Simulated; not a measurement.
Below: the resistivity against temperature of Cu (Fm-3m), space group Fm-3m.

Method: DFT PBE, scalar-relativistic, plane waves, PAW. Run with cutoff 420 eV, 18×18×18 k-mesh, Methfessel-Paxton occupations, smearing width 0.2 eV, 24×24×24 scattering mesh, 6×6×6 q-mesh.

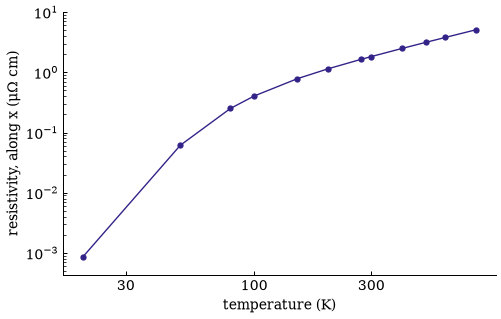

Resistivity, along x against temperature.

**Question.** What does this show?

The resistivity, along x is 1.82 μΩ cm at 300 K, going as T^1.1 above 200 K. Above the Debye range the phonon population grows as T, and so does the scattering: the resistivity is close to linear in T.

Measured cost: 13 min on 4 threads of Arm Neoverse V1, shared host (DFPT phonons and electron-phonon coupling, PBE, Cu, 1 atom, k-mesh 18×18×18, cutoff 420 eV, q-mesh 6×6×6, dense mesh 24×24×24).

[Hosts, paths, dates, database ids (printed as entryN), source tags and the programs' standing remarks are cut or masked in the printed files.]
